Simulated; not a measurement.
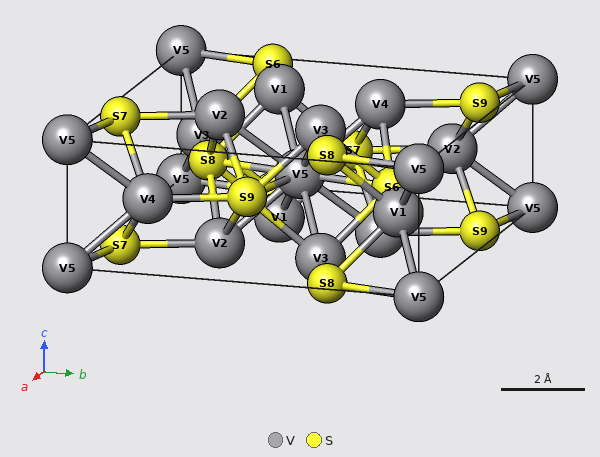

*The starting structure (ball-and-stick view of the cell 2 times as large as that of the calculation, set on its symmetry axes, seen slightly off an axis; atoms are numbered from 1 in the order of the input). An atom can appear more than once, as a periodic image.*

## Geometry relaxation of V5S4 (part 1 of 2)

- system: V5S4 (9 atoms in the cell)
- method: DFT PBEsol, scalar-relativistic, plane waves, PAW, no spin polarisation

The structure derives from an entry of the Crystallography Open Database. Figures and captions count atoms from 1; the log counts them from 0 in places.

## The program's output
```
basis.fft_grid_basis auto: the FFT boxes are laid along the combinations [[1, 1, 0], [0, 1, 0], [0, 0, 1]] of the cell's own vectors, 3.224, 6.557 and 6.557 Å long. The dense box has 24×45×45 points. Along the cell's own vectors, as sized, it would have 45×45×45, 1.88 times as many. Of the 8 symmetry operations that the crystal satisfies within crystal.symmetry.tolerance (time reversal apart; of a slab, those that keep its plane) the dense box along the cell's own vectors carries 8, and the one as laid loses 6 of those. basis.fft_grid_basis: typed keeps the cell's own vectors: state it where this run's energies or levels are differenced outside the engine with another run's, or held beside a run that keeps those vectors.
Engine: dft, x86_64-unknown-linux-gnu
Pseudopotentials: kind: paw
Pseudopotential: V, paw, valence charge 13, recommended cutoff 420 eV (normal), V.paw
Pseudopotential: S, paw, valence charge 6, recommended cutoff 420 eV (normal), S.paw
Functional definition: PBEsol
  exchange = pbesol_x
  correlation = pbesol_c
Crystal: 9 atoms, lattice volume = 130.224 Å³
Basis set: ecut = 420 eV, 2537 PW (Γ), FFT grids on a1+a2, a2, a3, exchange–correlation on 48×90×90 points (8 copies of the dense FFT grid, shifted against one another)
Bands: 54, of which v1, the nominal top of the filled ones, is band 45 counted from 1 (44 counted from 0)
Symmetry: 8 space group operations
Space group: I4/m (ITA 87), of the structure as read, at distance tolerance 5.1e-5 Å
k-points: 36 of 216
Non-local potential: V, projectors of the file, l = 0: 3, l = 1: 2, l = 2: 3, l = 3: 1
Non-local potential: S, projectors of the file, l = 0: 2, l = 1: 2, l = 2: 2
PAW form: soft (Blöchl's): semilocal exchange-correlation on the pseudo side does not see the compensation charge
PAW frozen core: V, regenerated for the run's functional, and the local potential with it (the file was generated under x = pbe(κ = 0.804, μ = 0.2195149727645171), c = pbe(β = 0.06672455060314922))
PAW frozen core: S, regenerated for the run's functional, and the local potential with it (the file was generated under x = pbe(κ = 0.804, μ = 0.2195149727645171), c = pbe(β = 0.06672455060314922))
PAW one-centre angular grid: V, 590 points (default); XC on 64 Gauss nodes
PAW one-centre angular grid: S, 110 points (default); XC on 64 Gauss nodes
Initial density: superposition of atomic densities (neutral atoms: chi_scale 0, normalization atom), corrected by the library's trained network
Initial wavefunctions: pseudopotential atomic-orbital guess
Functional: x = pbesol(κ = 0.804, μ = 0.12345679012345678), c = pbesol(β = 0.046)
SCF iter   1: F=—  HF=-17974.862229 eV  |F-HF|=—  |Δ(HF+E_count)|=         —  Δρ=1.01e-2  dr2=8.95e-2  ethr=1.77e-3  ⟨swp⟩=6.4  Hψ=6849  notcnv=0
preconditioner: auto → LDOS  [metal: Δε(μ)=0.019 eV  Ē_g=6.351 eV  σ=0.100 eV  W_gap=0.11  n_scr=44 (ndim 8)  ℏωp=22.8 eV  f_vac=0.018  D(μ)=5.87/eV (n_scr^D=48)  β→1.0]
SCF iter   2: F=—  HF=-17974.848357 eV  |F-HF|=—  |Δ(HF+E_count)|=   1.39e-2  Δρ=6.63e-3  dr2=4.47e-2  ethr=1.01e-4  ⟨swp⟩=2.0  Hψ=4142  notcnv=0  defer=70
SCF iter   3: F=—  HF=-17974.831216 eV  |F-HF|=—  |Δ(HF+E_count)|=   1.71e-2  Δρ=1.79e-3  dr2=3.96e-3  ethr=5.03e-5  ⟨swp⟩=2.0  Hψ=3605  notcnv=0  defer=70
SCF iter   4: F=—  HF=-17974.830330 eV  |F-HF|=—  |Δ(HF+E_count)|=   8.87e-4  Δρ=4.71e-4  dr2=3.04e-4  ethr=4.45e-6  ⟨swp⟩=2.0  Hψ=3335  notcnv=0  defer=70
SCF iter   5: F=—  HF=-17974.830324 eV  |F-HF|=—  |Δ(HF+E_count)|=   6.04e-6  Δρ=1.27e-4  dr2=3.81e-5  ethr=3.42e-7  ⟨swp⟩=2.0  Hψ=2235  notcnv=0  defer=70
SCF iter   6: F=—  HF=-17974.830372 eV  |F-HF|=—  |Δ(HF+E_count)|=   4.79e-5  Δρ=2.78e-5  dr2=5.24e-7  ethr=4.28e-8  ⟨swp⟩=2.0  Hψ=2671  notcnv=0  defer=70
SCF iter   7: F=—  HF=-17974.830372 eV  |F-HF|=—  |Δ(HF+E_count)|=   2.72e-7  Δρ=8.59e-6  dr2=1.12e-7  ethr=1.12e-10  ⟨swp⟩=10.3  Hψ=7823  notcnv=0
SCF iter   8: F=-17974.830372 eV  HF=-17974.830372 eV  |F-HF|=1.41e-9  |Δ(HF+E_count)|=   2.80e-8  Δρ=1.82e-6  dr2=2.72e-9  ethr=1.12e-10  ⟨swp⟩=4.0  Hψ=5827  notcnv=0
SCF 1 converged in 8 iterations: F = -17974.830372 eV  dr2 = 2.72e-9
  greatest PAW one-centre occupation: 1.000 electrons in one spin orbital (limit 2), on the V atom at site 4 (counted from 0), in its partial waves of l = 0
relax step   1: F+E_penalty+E_count = -17974.83037187 eV  Δ(F+E_penalty+E_count) = +0.000e0 eV  max|allowed force component| = 1.095e0 eV/Å  Δτ_max = 0.0000 Å  P = -10.450 GPa  Ω = 130.224 Å³  (8 SCF iters, dr2 threshold 1.00e-7 eV, accepted)
Crystal: 9 atoms, lattice volume = 125.526 Å³
Basis set: ecut = 420 eV, 2433 PW (Γ), FFT grids on a1+a2, a2, a3, exchange–correlation on 48×90×90 points (8 copies of the dense FFT grid, shifted against one another)
Initial density: handed on by an earlier stage of this run
Initial wavefunctions: those handed on with the density
iter 1 solved again at ethr=1.08e-3 eV; its pass at ethr=3.10e-3 eV (dr2=9.58e-1 eV) is discarded
SCF iter   1: F=—  HF=-17975.494136 eV  |F-HF|=—  |Δ(HF+E_count)|=         —  Δρ=1.93e-2  dr2=9.70e-1  ethr=1.08e-3  ⟨swp⟩=1.1  Hψ=10783  notcnv=0
preconditioner: auto → LDOS  [metal: Δε(μ)=0.009 eV  Ē_g=6.625 eV  σ=0.100 eV  W_gap=0.05  n_scr=44 (ndim 8)  ℏωp=23.2 eV  f_vac=0.023  D(μ)=4.80/eV (n_scr^D=44)  β→1.0]
SCF iter   2: F=—  HF=-17975.620503 eV  |F-HF|=—  |Δ(HF+E_count)|=   1.26e-1  Δρ=3.60e-2  dr2=3.24e0  ethr=1.08e-3  ⟨swp⟩=3.4  Hψ=4196  notcnv=0  defer=27  recentre
SCF iter   3: F=—  HF=-17975.426733 eV  |F-HF|=—  |Δ(HF+E_count)|=   1.94e-1  Δρ=8.69e-3  dr2=1.67e-1  ethr=1.08e-3  ⟨swp⟩=3.0  Hψ=3359  notcnv=0  defer=72
SCF iter   4: F=—  HF=-17975.415718 eV  |F-HF|=—  |Δ(HF+E_count)|=   1.10e-2  Δρ=8.39e-4  dr2=8.19e-4  ethr=1.87e-4  ⟨swp⟩=1.9  Hψ=2334  notcnv=0  defer=72
SCF iter   5: F=—  HF=-17975.415431 eV  |F-HF|=—  |Δ(HF+E_count)|=   2.87e-4  Δρ=2.18e-4  dr2=3.11e-5  ethr=9.21e-7  ⟨swp⟩=2.3  Hψ=3110  notcnv=0  defer=72
SCF iter   6: F=—  HF=-17975.415435 eV  |F-HF|=—  |Δ(HF+E_count)|=   4.23e-6  Δρ=3.95e-5  dr2=2.95e-6  ethr=3.49e-8  ⟨swp⟩=2.0  Hψ=2667  notcnv=0  defer=72
SCF iter   7: F=-17975.415435 eV  HF=-17975.415435 eV  |F-HF|=1.40e-7  |Δ(HF+E_count)|=   2.64e-7  Δρ=1.20e-5  dr2=2.07e-7  ethr=1.01e-9  ⟨swp⟩=13.8  Hψ=8558  notcnv=0
SCF 2 converged in 7 iterations: F = -17975.415435 eV  dr2 = 2.07e-7
relax step   2: F+E_penalty+E_count = -17975.41543477 eV  Δ(F+E_penalty+E_count) = -5.851e-1 eV  max|allowed force component| = 4.345e-1 eV/Å  Δτ_max = 0.0642 Å  P = -4.321 GPa  Ω = 125.526 Å³  energy of the carried Pulay correction = +1.130e-3 eV  (7 SCF iters, dr2 threshold 9.00e-7 eV, accepted)
Crystal: 9 atoms, lattice volume = 120.752 Å³
Basis set: ecut = 420 eV, 2345 PW (Γ), FFT grids on a1+a2, a2, a3, exchange–correlation on 48×90×90 points (8 copies of the dense FFT grid, shifted against one another)
iter 1 solved again at ethr=4.13e-4 eV; its pass at ethr=3.10e-3 eV (dr2=3.67e-1 eV) is discarded
SCF iter   1: F=—  HF=-17975.521090 eV  |F-HF|=—  |Δ(HF+E_count)|=         —  Δρ=1.25e-2  dr2=3.74e-1  ethr=4.13e-4  ⟨swp⟩=1.1  Hψ=9854  notcnv=0
preconditioner: auto → LDOS  [metal: Δε(μ)=0.006 eV  Ē_g=6.783 eV  σ=0.100 eV  W_gap=0.03  n_scr=44 (ndim 8)  ℏωp=23.7 eV  f_vac=0.019  D(μ)=5.61/eV (n_scr^D=48)  β→1.0]
SCF iter   2: F=—  HF=-17975.525841 eV  |F-HF|=—  |Δ(HF+E_count)|=   4.75e-3  Δρ=1.47e-2  dr2=5.35e-1  ethr=4.13e-4  ⟨swp⟩=3.2  Hψ=3362  notcnv=0  defer=3
SCF iter   3: F=—  HF=-17975.478784 eV  |F-HF|=—  |Δ(HF+E_count)|=   4.71e-2  Δρ=1.93e-3  dr2=6.06e-3  ethr=4.13e-4  ⟨swp⟩=2.3  Hψ=2673  notcnv=0  defer=37
SCF iter   4: F=—  HF=-17975.478604 eV  |F-HF|=—  |Δ(HF+E_count)|=   1.81e-4  Δρ=3.59e-4  dr2=1.50e-4  ethr=6.81e-6  ⟨swp⟩=2.1  Hψ=2649  notcnv=0  defer=37
SCF iter   5: F=—  HF=-17975.478599 eV  |F-HF|=—  |Δ(HF+E_count)|=   4.61e-6  Δρ=1.31e-4  dr2=2.15e-5  ethr=1.68e-7  ⟨swp⟩=2.1  Hψ=3122  notcnv=0  defer=38
SCF iter   6: F=-17975.478597 eV  HF=-17975.478597 eV  |F-HF|=3.31e-7  |Δ(HF+E_count)|=   2.13e-6  Δρ=3.01e-5  dr2=8.62e-7  ethr=1.01e-9  ⟨swp⟩=10.1  Hψ=9257  notcnv=0
SCF 3 converged in 6 iterations: F = -17975.478597 eV  dr2 = 8.62e-7
relax step   3: F+E_penalty+E_count = -17975.47859651 eV  Δ(F+E_penalty+E_count) = -6.316e-2 eV  max|allowed force component| = 1.938e-1 eV/Å  Δτ_max = 0.0469 Å  P = +2.007 GPa  Ω = 120.752 Å³  energy of the carried Pulay correction = +2.322e-3 eV  (6 SCF iters, dr2 threshold 9.00e-7 eV, accepted)
Crystal: 9 atoms, lattice volume = 122.644 Å³
Basis set: ecut = 420 eV, 2417 PW (Γ), FFT grids on a1+a2, a2, a3, exchange–correlation on 48×90×90 points (8 copies of the dense FFT grid, shifted against one another)
iter 1 solved again at ethr=4.99e-5 eV; its pass at ethr=3.10e-3 eV (dr2=4.44e-2 eV) is discarded
SCF iter   1: F=—  HF=-17975.503935 eV  |F-HF|=—  |Δ(HF+E_count)|=         —  Δρ=4.19e-3  dr2=4.48e-2  ethr=4.99e-5  ⟨swp⟩=1.2  Hψ=9330  notcnv=0
preconditioner: auto → LDOS  [metal: Δε(μ)=0.010 eV  Ē_g=6.734 eV  σ=0.100 eV  W_gap=0.06  n_scr=44 (ndim 8)  ℏωp=23.5 eV  f_vac=0.026  D(μ)=5.53/eV (n_scr^D=48)  β→1.0]
SCF iter   2: F=—  HF=-17975.503589 eV  |F-HF|=—  |Δ(HF+E_count)|=   3.45e-4  Δρ=4.41e-3  dr2=4.83e-2  ethr=4.99e-5  ⟨swp⟩=2.0  Hψ=2854  notcnv=0
SCF iter   3: F=—  HF=-17975.495404 eV  |F-HF|=—  |Δ(HF+E_count)|=   8.19e-3  Δρ=7.63e-4  dr2=1.11e-3  ethr=4.99e-5  ⟨swp⟩=2.0  Hψ=2701  notcnv=0
SCF iter   4: F=—  HF=-17975.495334 eV  |F-HF|=—  |Δ(HF+E_count)|=   6.99e-5  Δρ=1.56e-4  dr2=4.03e-5  ethr=1.24e-6  ⟨swp⟩=2.1  Hψ=2312  notcnv=0
SCF iter   5: F=—  HF=-17975.495342 eV  |F-HF|=—  |Δ(HF+E_count)|=   8.27e-6  Δρ=5.63e-5  dr2=3.94e-6  ethr=4.53e-8  ⟨swp⟩=2.0  Hψ=2746  notcnv=0
SCF iter   6: F=-17975.495342 eV  HF=-17975.495342 eV  |F-HF|=8.08e-9  |Δ(HF+E_count)|=   1.43e-7  Δρ=9.12e-6  dr2=4.52e-8  ethr=1.01e-9  ⟨swp⟩=8.9  Hψ=7710  notcnv=0
SCF 4 converged in 6 iterations: F = -17975.495342 eV  dr2 = 4.52e-8
relax step   4: F+E_penalty+E_count = -17975.49534228 eV  Δ(F+E_penalty+E_count) = -1.675e-2 eV  max|allowed force component| = 3.206e-2 eV/Å  Δτ_max = 0.0190 Å  P = -0.228 GPa  Ω = 122.644 Å³  energy of the carried Pulay correction = +1.844e-3 eV  (6 SCF iters, dr2 threshold 9.00e-7 eV, accepted)
Initial wavefunctions: pseudopotential atomic-orbital guess (no wavefunctions were taken with the density)
iter 1 solved again at ethr=6.64e-7 eV; its pass at ethr=3.10e-3 eV (dr2=5.91e-4 eV) is discarded
SCF iter   1: F=—  HF=-17975.493541 eV  |F-HF|=—  |Δ(HF+E_count)|=         —  Δρ=7.48e-5  dr2=8.32e-7  ethr=6.64e-7  ⟨swp⟩=3.9  Hψ=12222  notcnv=0
eigensolver tolerance schedule: the retry pair's looser diagonalisation over-reported the residual by 709.39 of it (diagonalisation noise at 0.18 of the residual, at the tolerance the schedule requests for it); recorded, not acted on — ethr = c·dr2/N_el stays at c = 1.0e-1
preconditioner: auto → LDOS  [metal: Δε(μ)=0.007 eV  Ē_g=6.724 eV  σ=0.100 eV  W_gap=0.04  n_scr=44 (ndim 8)  ℏωp=23.5 eV  f_vac=0.025  D(μ)=5.44/eV (n_scr^D=44)  β→1.0]
SCF iter   2: F=—  HF=-17975.493572 eV  |F-HF|=—  |Δ(HF+E_count)|=   3.02e-5  Δρ=5.16e-5  dr2=3.15e-6  ethr=9.35e-10  ⟨swp⟩=3.0  Hψ=4059  notcnv=0
SCF iter   3: F=—  HF=-17975.493571 eV  |F-HF|=—  |Δ(HF+E_count)|=   6.07e-7  Δρ=1.68e-5  dr2=2.80e-7  ethr=9.35e-10  ⟨swp⟩=2.0  Hψ=3576  notcnv=0
SCF iter   4: F=—  HF=-17975.493571 eV  |F-HF|=—  |Δ(HF+E_count)|=   6.65e-8  Δρ=3.55e-6  dr2=2.10e-8  ethr=3.15e-10  ⟨swp⟩=3.0  Hψ=3839  notcnv=0
SCF iter   5: F=-17975.493571 eV  HF=-17975.493571 eV  |F-HF|=1.01e-9  |Δ(HF+E_count)|=   4.42e-9  Δρ=9.42e-7  dr2=1.15e-9  ethr=1.01e-11  ⟨swp⟩=6.5  Hψ=7029  notcnv=0
SCF 5 converged in 5 iterations: F = -17975.493571 eV  dr2 = 1.15e-9
relax step   5: F+E_penalty+E_count = -17975.49357095 eV  Δ(F+E_penalty+E_count) = +1.771e-3 eV  max|allowed force component| = 3.216e-2 eV/Å  Δτ_max = 0.0000 Å  P = -0.227 GPa  Ω = 122.644 Å³  stress off target by 2.44e-1 GPa  SCF on the basis re-selected at this cell (its energy is not comparable with the rows above)  (5 SCF iters)
```

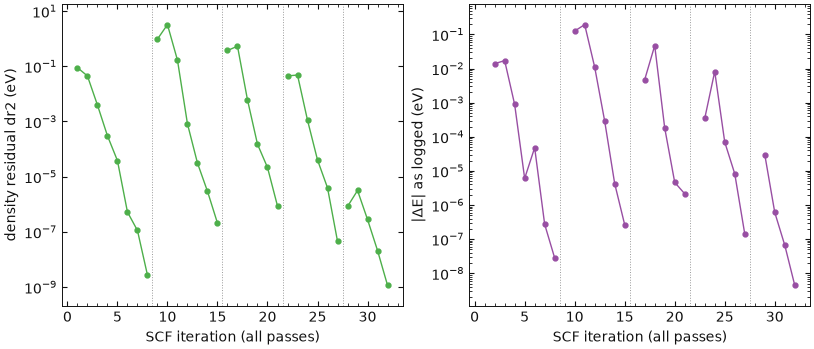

*Convergence of the self-consistent field: density residual dr2 and size of the energy change against the SCF iteration. The dotted lines part the SCF passes of the relaxation: geometry steps, rejected trials and re-solves on a re-selected basis.*

The 5 passes take 5 to 8 iterations each, 32 in all.

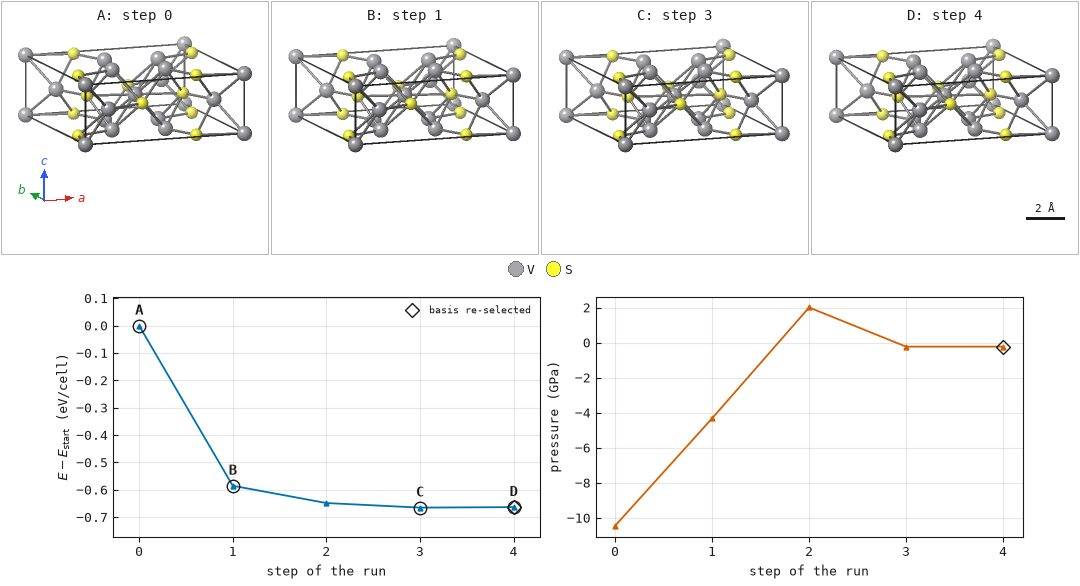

*Frames of the relaxation (ball-and-stick view of the cell 2 times as large as that of the calculation, set on its symmetry axes, seen slightly off an axis) above the curves, on which the letters mark them (the first geometry is step 0 here and step 1 in the log).*

Run time: the PBEsol cell relaxation behind this (9 atoms in its input) needed 36 s of wall time on 2 threads of Intel Xeon at 2.8 GHz (Skylake/Cascade Lake), with a peak memory of 0.62 GiB. Command: `dft run input.yaml --threads 2 --pin off --max-ram 5120MiB --backend cpu --events-out ev --progress --plain --runs-dir out`. The host was shared, so the time is rough. The program was a development build.
